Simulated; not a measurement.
# Structure of ZnCdS₂

ZnCdS₂ in the tetragonal space group P4̄m2, a = 3.928 Å and c = 5.654 Å. This is the relaxed structure, by PBEsol.

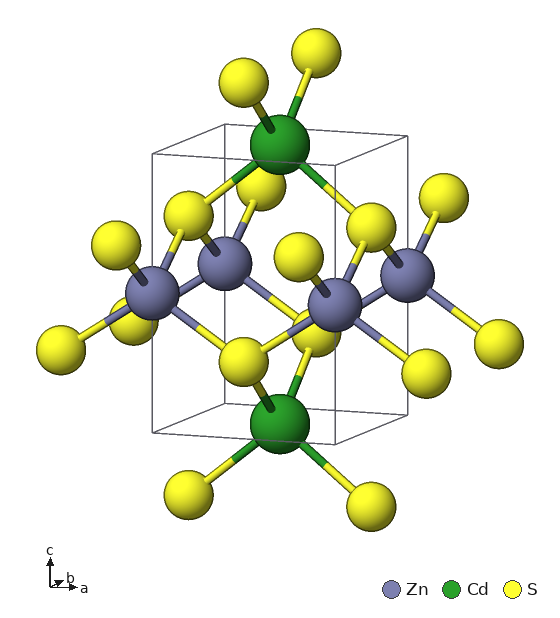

Thin lines mark the conventional cell. Atoms beyond the cell are drawn where they complete the neighbours of those inside.

Each Zn has four S neighbours, 2.34 Å away, at the corners of a tetrahedron. Around each Cd lie four S, at the corners of a tetrahedron, 2.51 Å away. The ZnS₄ tetrahedra share corners with one another. The CdS₄ tetrahedra share corners with one another. Each S is bound to two Cd and two Zn. Taken together, the bonds run through the whole crystal in three dimensions.

The conventional cell holds 1 formula unit in 87.2 Å³, which makes a density of 4.61 g/cm³. The run says nothing on whether this crystal structure is the stable one.

Cost of the run (cell relaxation, PBEsol, ZnCdS2, 4 atoms, k-mesh 8×8×6, cutoff 420 eV): 10 s of wall time on 4 threads of Arm Neoverse V2, shared host.
